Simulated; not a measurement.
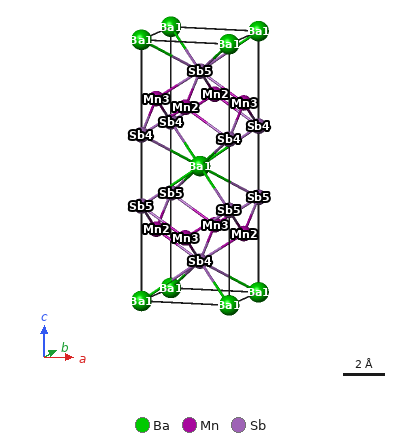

Fig. 1: The input geometry (ball-and-stick view of the cell 2 times as large as that of the calculation, set on its symmetry axes, seen slightly off an axis; atoms are numbered from 1 in the order of the input).

**BaMn₂Sb₂: single-point calculation**

The run: single-point calculation of BaMn₂Sb₂ (I4/mmm, 5 atoms in the cell). Method and program: DFT PBE, scalar-relativistic, plane waves, PAW, spin-polarised.

The structure derives from a Materials Project entry. Figures and captions count atoms from 1; the log counts them from 0 in places.

Output
```
Engine: dft, x86_64-unknown-linux-gnu
Pseudopotentials: kind: paw
Pseudopotential: Ba, paw, valence charge 10, recommended cutoff 420 eV (normal), Ba.paw
Pseudopotential: Mn, paw, valence charge 15, recommended cutoff 420 eV (normal), Mn.paw
Pseudopotential: Sb, paw, valence charge 15, recommended cutoff 420 eV (normal), Sb.paw
Functional definition: PBE
  parameter kappa = 0.804
  parameter beta = 0.06672455060314922
  exchange = pbe_x(kappa = kappa, mu = beta*pi^2/3)
  correlation = pbe_c(beta = beta)
Crystal: 5 atoms, lattice volume = 132.827 Å³
Basis set: ecut = 420 eV, 2573 PW (Γ), exchange–correlation on 100×100×100 points (8 copies of the dense FFT grid, shifted against one another)
Bands: 47, of which v1, the nominal top of the filled ones, is band 35 counted from 1 (34 counted from 0)
Symmetry: 16 space group operations
Space group: I4/mmm (ITA 139), of the structure as read, at distance tolerance 5.1e-5 Å
Magnetic group: BNS 139.531 (UNI 1191), of the structure as read, at distance tolerance 5.1e-5 Å
k-points: 163 of 1728
Non-local potential: Ba, projectors of the file, l = 0: 3, l = 1: 2, l = 2: 2, l = 3: 2
Non-local potential: Mn, projectors of the file, l = 0: 3, l = 1: 2, l = 2: 3, l = 3: 1
Non-local potential: Sb, projectors of the file, l = 0: 2, l = 1: 2, l = 2: 2, l = 3: 2
PAW form: soft (Blöchl's): semilocal exchange-correlation on the pseudo side does not see the compensation charge
PAW one-centre angular grid: Ba, 194 points (default); XC on 64 Gauss nodes
PAW one-centre angular grid: Mn, 590 points (default); XC on 64 Gauss nodes
PAW one-centre angular grid: Sb, 590 points (default); XC on 64 Gauss nodes
Initial density: superposition of atomic densities (chi_scale 0.1, normalization cell, long waves kept (reshape's long-wave potential 0.01 eV rms))
Starting moments: Σ|m| = 7.98 μB on 2 of 5 sites
Initial wavefunctions: pseudopotential atomic-orbital guess
Functional: x = pbe(κ = 0.804, μ = 0.2195149727645171), c = pbe(β = 0.06672455060314922)
SCF iter   1: F=—  HF=-26717.341250 eV  |F-HF|=—  |Δ(HF+E_count)|=         —  Δρ=2.47e-2 (↑2.47e-2 ↓1.76e-2)  dr2=3.78e0  dr2_m=5.20e-2  M=7.737 μB ∫|m|=8.141 μB  β_m=0.30  ethr=3.10e-3  ⟨swp⟩=11.0  Hψ=76224  notcnv=0  defer=30
Mixer restart at iter 1: flushing history
preconditioner: auto → Kerker (q_TF=auto, 2.452 Å⁻¹)  [metal: Δε(μ)=0.003 eV  Ē_g=7.948 eV  σ=0.100 eV  W_gap=0.02  n_scr=32 (ndim 8)  ℏωp=18.2 eV  f_vac=0.000  D(μ)=5.48/eV (n_scr^D=32)]
spin=Collinear: Kerker preconditioning applied to the charge; magnetization (m = ρ↑ − ρ↓) channel mixes plain (no charge-response kernel on spin).
SCF iter   2: F=—  HF=-26717.526686 eV  |F-HF|=—  |Δ(HF+E_count)|=   1.85e-1  Δρ=1.39e-2 (↑1.36e-2 ↓1.39e-2)  dr2=1.97e0  dr2_m=1.23e-2  M=7.637 μB ∫|m|=8.053 μB  β_m=0.55  ethr=3.10e-3  ⟨swp⟩=3.2  Hψ=23736  notcnv=0  defer=1408
SCF iter   3: F=—  HF=-26717.706708 eV  |F-HF|=—  |Δ(HF+E_count)|=   1.80e-1  Δρ=7.47e-3 (↑4.49e-3 ↓7.47e-3)  dr2=3.16e-1  dr2_m=6.54e-3  M=7.510 μB ∫|m|=7.975 μB  β_m=0.63  ethr=2.82e-3  ⟨swp⟩=3.9  Hψ=28076  notcnv=0  defer=1412
SCF iter   4: F=—  HF=-26717.703040 eV  |F-HF|=—  |Δ(HF+E_count)|=   3.67e-3  Δρ=4.98e-3 (↑4.98e-3 ↓1.98e-3)  dr2=4.06e-2  dr2_m=5.42e-3  M=7.486 μB ∫|m|=7.961 μB  β_m=0.67  ethr=4.52e-4  ⟨swp⟩=3.2  Hψ=28374  notcnv=0  defer=1366
SCF iter   5: F=—  HF=-26717.701874 eV  |F-HF|=—  |Δ(HF+E_count)|=         —  Δρ=1.20e-3 (↑8.21e-4 ↓1.20e-3)  dr2=6.35e-3  dr2_m=1.74e-4  M=7.542 μB ∫|m|=8.008 μB  β_m=0.67  ethr=5.81e-5  ⟨swp⟩=2.0  Hψ=29040  notcnv=0  defer=1366
Mixer restart at iter 5: flushing history
SCF iter   6: F=—  HF=-26717.705390 eV  |F-HF|=—  |Δ(HF+E_count)|=   3.52e-3  Δρ=1.00e-3 (↑5.90e-4 ↓1.00e-3)  dr2=2.27e-3  dr2_m=4.74e-4  M=7.574 μB ∫|m|=8.033 μB  β_m=0.73  ethr=9.07e-6  ⟨swp⟩=2.0  Hψ=18941  notcnv=0  defer=1366
SCF iter   7: F=—  HF=-26717.706929 eV  |F-HF|=—  |Δ(HF+E_count)|=   1.54e-3  Δρ=4.41e-4 (↑2.14e-4 ↓4.41e-4)  dr2=5.74e-4  dr2_m=6.76e-5  M=7.603 μB ∫|m|=8.058 μB  β_m=0.92  ethr=3.25e-6  ⟨swp⟩=2.0  Hψ=21119  notcnv=0  defer=1366
SCF iter   8: F=—  HF=-26717.707020 eV  |F-HF|=—  |Δ(HF+E_count)|=   9.14e-5  Δρ=4.58e-4 (↑4.58e-4 ↓3.07e-4)  dr2=5.85e-4  dr2_m=8.20e-6  M=7.610 μB ∫|m|=8.065 μB  β_m=0.69  ethr=8.20e-7  ⟨swp⟩=2.0  Hψ=26764  notcnv=0  defer=1366
SCF iter   9: F=—  HF=-26717.706994 eV  |F-HF|=—  |Δ(HF+E_count)|=   2.59e-5  Δρ=1.26e-4 (↑5.86e-5 ↓1.26e-4)  dr2=3.51e-5  dr2_m=6.70e-6  M=7.607 μB ∫|m|=8.062 μB  β_m=0.85  ethr=8.20e-7  ⟨swp⟩=2.0  Hψ=26039  notcnv=0  defer=1366
SCF iter  10: F=—  HF=-26717.707014 eV  |F-HF|=—  |Δ(HF+E_count)|=   1.95e-5  Δρ=3.00e-5 (↑3.00e-5 ↓2.51e-5)  dr2=3.78e-6  dr2_m=2.35e-8  M=7.606 μB ∫|m|=8.061 μB  β_m=0.82  ethr=5.01e-8  ⟨swp⟩=2.0  Hψ=25361  notcnv=0  defer=1366
SCF iter  11: F=—  HF=-26717.707014 eV  |F-HF|=—  |Δ(HF+E_count)|=   4.44e-7  Δρ=7.15e-6 (↑7.15e-6 ↓6.36e-6)  dr2=4.11e-7  dr2_m=7.84e-9  M=7.606 μB ∫|m|=8.061 μB  β_m=0.91  ethr=5.40e-9  ⟨swp⟩=2.3  Hψ=23997  notcnv=0  defer=1366
SCF iter  12: F=-26717.707014 eV  HF=-26717.707014 eV  |F-HF|=2.06e-8  |Δ(HF+E_count)|=   6.84e-8  Δρ=2.23e-6 (↑2.22e-6 ↓2.23e-6)  dr2=6.12e-8  dr2_m=3.15e-10  M=7.606 μB ∫|m|=8.061 μB  ethr=1.43e-10  ⟨swp⟩=17.5  Hψ=128214  notcnv=0
SCF 1 converged in 12 iterations: F = -26717.707014 eV  dr2 = 6.12e-8
  greatest PAW one-centre occupation: 1.002 electrons in one spin orbital (limit 2), on the Mn atom at site 2 (counted from 0), in its partial waves of l = 1
```

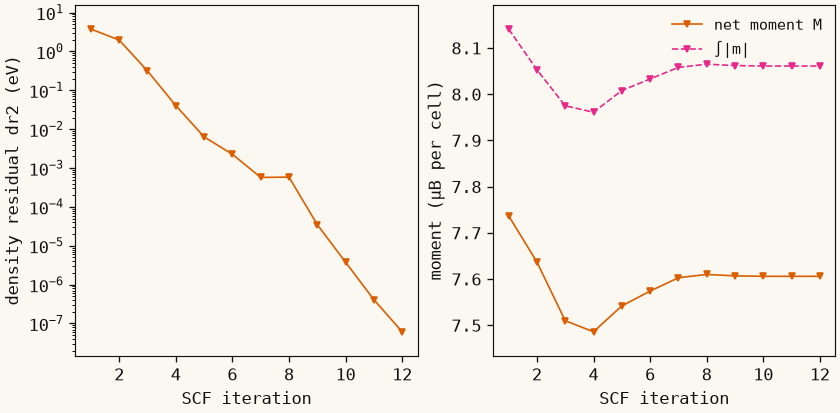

Fig. 2: Convergence of the self-consistent field: density residual dr2 and magnetic moment against the SCF iteration. The residual falls almost steadily, with no more than small rises. The net moment goes from 7.7 to 7.6 μB per cell.

```
WARN: an SCF from antiferromagnetic starting moments (0.00, -3.99, 3.99, 0.00, 0.00 Bohr magnetons, atom by atom) was not made, by what the run has read of turns of its moments that order reads lower: the deck asks for what bars it, or types moments that do (magnetization.spin_polarized, in the input reference, names some of the keys), or the run goes by scf.lower_state_search: light, the default, which as a rule tries one only behind a close that has lost an order of both signs, or on which an open d or half-filled 4f shell of a PAW file has lost a moment that was set nearer to Hund's than to what is left; or, under a Hubbard U, one that names an f shell that the input leaves bare beside given moments, or a larger moment for a shell of low spin that is given one. standard, with a start from the atoms, tries one behind each close (in a relaxation, ahead of its steps or at their end). To set out from that order, type those moments (crystal.atoms[].spin; where shells were raised to Hund's moment, beside crystal.symmetry.detect: false) under scf.lower_state_search: light. The bands of the close that named these starting moments, or of the one ahead of a search that led to it (under cold or Methfessel-Paxton smearing those of the Gaussian ahead of it) read a cost of -112.09 meV for the turn to them, carried on from a small turn (-112.09 by the pairs of d shells alone)
SCF converged after 12 iterations
Magnetization: 7.6057 μB (38.8029 up, 31.1971 down)
Absolute magnetization: 8.0719 μB (∫|ρ↑−ρ↓|, with the PAW one-centre terms)
Spin contamination: 0.2942 ħ² per cell (⟨S²⟩ above its minimum at these occupations)
Per-site moments (μB) at R_I (Å): [(0.04728038496530593, 1.5083817653356155), (3.5894511412688663, 1.1144685909471637), (3.5894511412688663, 1.1144685909471637), (-0.056337245410091906, 1.1144685909471637), (-0.05633724541009211, 1.1144685909471637)]
Free energy (F): -26717.707014 eV
Harris-Foulkes:  -26717.707014 eV  (|F-HF|=2.06e-8)
Internal energy: -26717.685057 eV  (E = F + TS)
E sigma→0 (E₀):  -26717.696035 eV
Entropy (-TS):   -0.021958 eV (-4.392 meV/atom)
Fermi energy:    10.727423 eV
--- Per-component energies (eV) ---
  E_band       = -943.107078
  E_kinetic    = 1188.952014
  E_local      = -9374.828455  (includes V_loc(G=0)·N_el)
  E_nonlocal   = 1282.468334
  E_hartree    = 4110.344868
  E_xc         = -669.432393
  E_vxc        = -615.446196  (∫ρ·V_xc dr)
  E_paw        = -16990.630451  (= ΣΔE_a)
  E_vpaw       = -1644.941475  (= ΣTr[D̂ρ^β])
  E_aug_tail   = -0.000025  (compensation charges beyond the density's cutoff)
  E_ewald      = -6264.558950
  E_smearing   = -0.021958  (= −TS)
  E_closure    = -0.000000  (closes the sum)
  Σ components = -26717.707014   (vs F -26717.707014, Δ=0.00e0)
--- Forces (eV/Å), atoms counted from 1 ---
  atom   1  Ba     0.00000000     0.00000000    -0.00000000
  atom   2  Mn     0.00000000    -0.00000000     0.00000000
  atom   3  Mn     0.00000000    -0.00000000     0.00000000
  atom   4  Sb     0.00000000    -0.00000000    -0.01505678
  atom   5  Sb     0.00000000    -0.00000000     0.01505678
  max |Σ_I F_I| component: 2.26e-17 eV/Å
--- Stress (GPa, compression-positive) ---
       -0.083114       0.000000       0.000000
        0.000000      -0.083114      -0.000000
        0.000000       0.000000       0.263589
  P = ⅓ Tr σ = 0.0325 GPa (0.325 kbar)
--- Band table (eV; the first three rows and the last of 326) ---
  k-point 0 ↑: bands = ["-70.3312", "-70.3280", "-39.2646", "-39.2603", "-39.0165", "-39.0165", "-38.9935", "-38.9935", "-17.9407", "-17.9407", "-17.9377", "-17.9363", "-17.9363", "-17.9161", "-17.9097", "-17.9079", "-17.8849", "-17.8822", "-17.4267", "-2.7063", "-2.6161", "-2.6161", "0.1047", "1.8518", "5.7131", "7.1549", "7.1549", "7.3981", "7.7042", "7.8921", "7.8921", "8.2682", "8.4094", "8.8090", "9.1558", "9.1558", "9.3489", "10.8678", "11.5584", "11.5584", "12.7695", "12.9095", "13.1928", "13.9326", "14.2908", "14.6565", "15.1254"]
  k-point 1 ↑: bands = ["-70.3311", "-70.3281", "-39.2645", "-39.2605", "-39.0166", "-39.0148", "-38.9952", "-38.9934", "-17.9415", "-17.9407", "-17.9375", "-17.9364", "-17.9362", "-17.9159", "-17.9094", "-17.9078", "-17.8849", "-17.8823", "-17.4244", "-2.6958", "-2.6516", "-2.6320", "0.2043", "1.8317", "5.8100", "7.0397", "7.1831", "7.4316", "7.7006", "7.7417", "7.9206", "8.2856", "8.4121", "8.7679", "8.8631", "9.1054", "9.5078", "10.5801", "11.0243", "11.9976", "12.9633", "13.1983", "13.3162", "13.9786", "14.5662", "14.7220", "15.0536"]
  k-point 2 ↑: bands = ["-70.3308", "-70.3284", "-39.2640", "-39.2608", "-39.0171", "-39.0102", "-38.9999", "-38.9930", "-17.9434", "-17.9409", "-17.9372", "-17.9369", "-17.9359", "-17.9156", "-17.9085", "-17.9073", "-17.8853", "-17.8827", "-17.4181", "-2.7304", "-2.6750", "-2.6686", "0.4593", "1.7889", "6.0129", "6.8086", "7.2116", "7.2665", "7.5347", "7.8308", "7.9646", "8.2808", "8.3913", "8.5960", "8.6622", "8.9544", "9.5749", "10.2043", "10.4148", "12.6140", "12.7757", "13.4134", "13.8398", "14.1922", "14.7250", "14.9591", "15.0530"]
  k-point 162 ↓: bands = ["-66.4812", "-66.4775", "-35.3758", "-35.3703", "-35.2973", "-35.2973", "-35.2693", "-35.2693", "-17.9544", "-17.9544", "-17.9531", "-17.9462", "-17.9462", "-17.9302", "-17.9212", "-17.9179", "-17.9030", "-17.9016", "-17.4060", "-2.7588", "-2.5723", "-2.5723", "0.8474", "1.0511", "7.3979", "8.3493", "8.5928", "8.5928", "8.6239", "8.6239", "10.3078", "10.4145", "10.6290", "11.9880", "11.9880", "12.0808", "12.2730", "12.6869", "12.7401", "13.4663", "13.4663", "14.1563", "14.3273", "14.5947", "15.2764", "15.2764", "15.3154"]
--- Löwdin populations: 5 sites ---
  site symbol       q [e]    m [muB]
     0     Ba      8.4523    -0.0104
     1     Mn     14.3843     3.8244
     2     Mn     14.3843     3.8244
     3     Sb     15.9529    -0.0695
     4     Sb     15.9529    -0.0695
  spilling = 0.012476 (of n_electrons = 70.000000)
```

File populations.tsv
```
# site	symbol	l	j	q_up	q_dn
# orbitals = lowdin
# n_electrons = 70.000000
# spilling = 0.012476
0	Ba	0_5S	-	0.986900	0.987321
0	Ba	0_6S	-	0.243812	0.254627
0	Ba	1_5P	-	2.990256	2.989376
1	Mn	0_3S	-	0.999428	0.999518
1	Mn	0_4S	-	0.339109	0.272287
1	Mn	1_3P	-	2.998636	2.998381
1	Mn	2_3D	-	4.767191	1.009776
2	Mn	0_3S	-	0.999428	0.999518
2	Mn	0_4S	-	0.339109	0.272287
2	Mn	1_3P	-	2.998636	2.998381
2	Mn	2_3D	-	4.767191	1.009776
3	Sb	0_5S	-	0.880681	0.859917
3	Sb	1_5P	-	2.062156	2.153697
3	Sb	2_4D	-	4.998852	4.997557
4	Sb	0_5S	-	0.880681	0.859917
4	Sb	1_5P	-	2.062156	2.153697
4	Sb	2_4D	-	4.998852	4.997557
```

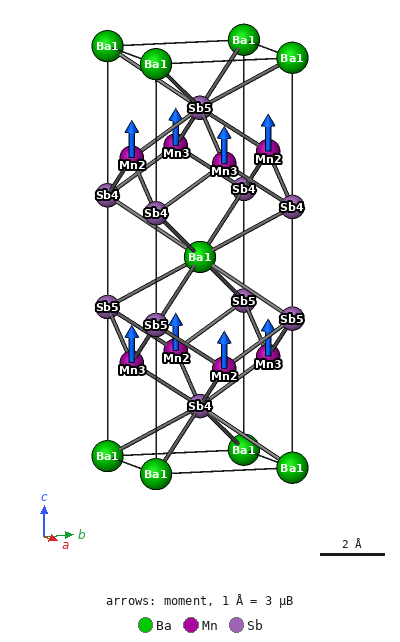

Fig. 3: Magnetic moments of the sites as blue arrows (ball-and-stick view of the cell 2 times as large as that of the calculation, set on its symmetry axes, seen slightly off an axis; atoms are numbered from 1 in the order of the input); small moments hardly show. The run is collinear, so the axis drawn is arbitrary. Site moments: Mn2, Mn3 (3.59 μB); Sb4, Sb5 (−0.06 μB). They are counted near the atoms and needn't add up to the moment of the cell.

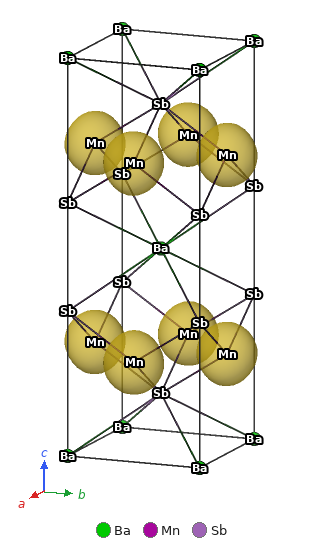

Fig. 4: Isosurfaces of the magnetisation density (up minus down) at +0.15 (yellow) and −0.15 e/Å³ (cyan), seen slightly off an axis. Sticks mark near contacts. The outline is the cell set on symmetry axes. The cell of the calculation (5 atoms) carries 7.6 μB net. Only one sign reaches the isovalue. Core electrons are frozen (PAW), so the fields are smoothed inside the atomic spheres.

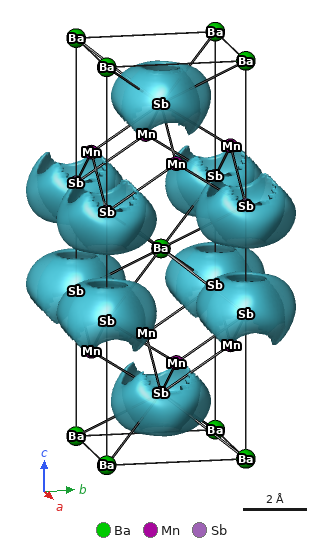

Fig. 5: Isosurface of the electron localisation function at 0.55 (cyan), seen slightly off an axis. Only the valence region is drawn (cores and ρ < 0.01 e/Å³ removed). Sticks mark near contacts. The outline is the cell set on symmetry axes. Values along the shortest contacts: Mn–Sb (2.70 Å): the ELF is about 0.50 at the midpoint; no localised pair between them. Ba–Sb (3.66 Å): the ELF peaks at about 0.60 in the valence shell of Sb, 1.4 Å from its nucleus, and drops to about 0.10 between the two atoms, which marks ionic bonding with no shared pair.

This output came from the following input.

Input
```yaml
crystal:
  lattice:
    - [-2.265153, 2.265153, 6.471912]
    - [2.265153, -2.265153, 6.471912]
    - [2.265153, 2.265153, -6.471912]
  atoms:
    - { symbol: Ba, position: [0.0, 0.0, 0.0] }
    - { symbol: Mn, position: [0.75, 0.25, 0.5], spin: 3.99 }
    - { symbol: Mn, position: [0.25, 0.75, 0.5], spin: 3.99 }
    - { symbol: Sb, position: [0.636233, 0.636233, 0.0] }
    - { symbol: Sb, position: [0.363767, 0.363767, 0.0] }
basis:
  ecutwfc: 420
kpoints:
  mp_grid: { grid: [12, 12, 12] }
hamiltonian:
  xc: pbe
scf:
  occupations: { method: gaussian, width: 0.1 }
output:
  forces: true
  stress: true
  eigenvalues: true
  populations: true
  write_density: true
  write_potential: true
  elf: true
  volumetric_format: npy
magnetization:
  spin_polarized: true
```

Launch command:
```bash
dft run input.yaml --threads 1 --pin off --max-ram 2560MiB --backend cpu --events-out ev --progress --plain --runs-dir out
```

Key numbers

```csv
quantity,value
outcome,converged
space group (tolerance 0.01 Å),I4/mmm (139)
electrons treated,70
free energy,−26717.7070 eV
Fermi energy,10.727 eV
gap on the k-point mesh,none (metallic)
net moment of the cell,7.61 μB
integrated absolute moment,8.07 μB
pressure,0.03 GPa
largest force (length of the vector),0.015 eV/Å
hardware,"1 thread of Intel Xeon @ 2.80GHz (Skylake/Cascade Lake), 24 GiB of memory available, shared host"
wall time,2.6 min
peak memory,1.5 GiB
```

The electronic state found may not be the lowest one. The program warns: another magnetic order may lie lower.
